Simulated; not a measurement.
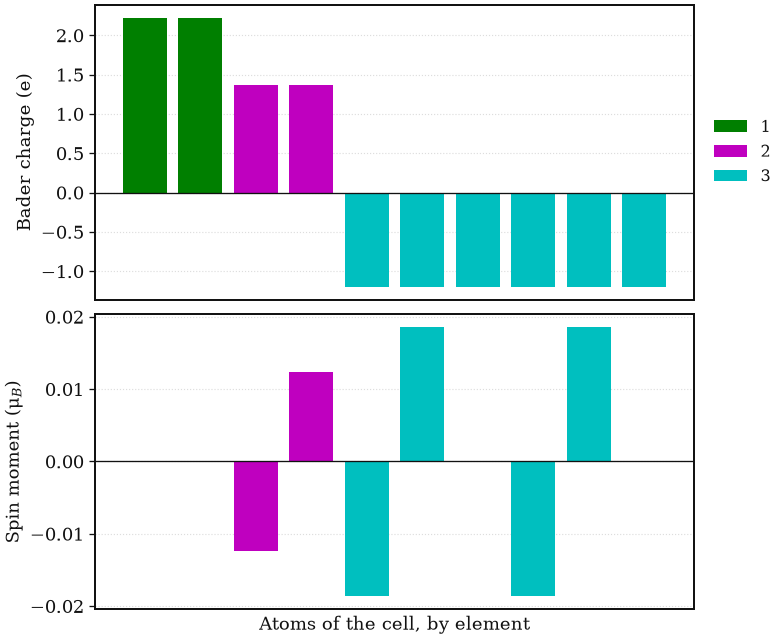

Bader charges of the atoms (positive: electrons lost), with their spin moments below.

System: FeCO3, space group R-3c (No. 167), 10 atoms in the cell, a database entry, rescaled; a = 4.98 Å, b = 4.98 Å, c = 4.98 Å, α = 52.79°, β = 52.79°, γ = 52.79°.

Computed with an electronic-structure code: DFT with PBE, PAW plane waves, U = 4.4 eV, J = 0.81 eV on Fe d, spin-polarised, 5×5×5 k mesh, 420 eV cutoff.

Question: Which number is which element?

Answer: 1 is C; 2 is Fe; 3 is O. The Bader charges are C +2.22 e, Fe +1.37 e and O −1.20 e.

The atoms aren't at rest in this cell (largest force 1.5 eV/Å), so the relaxed material can differ. Some starting moments didn't survive the run. The cell is at 48 GPa in this functional.

Timing: the run behind this (10 atoms in its input) took 1.7 min on 2 threads (processor not recorded). The program was a development build.
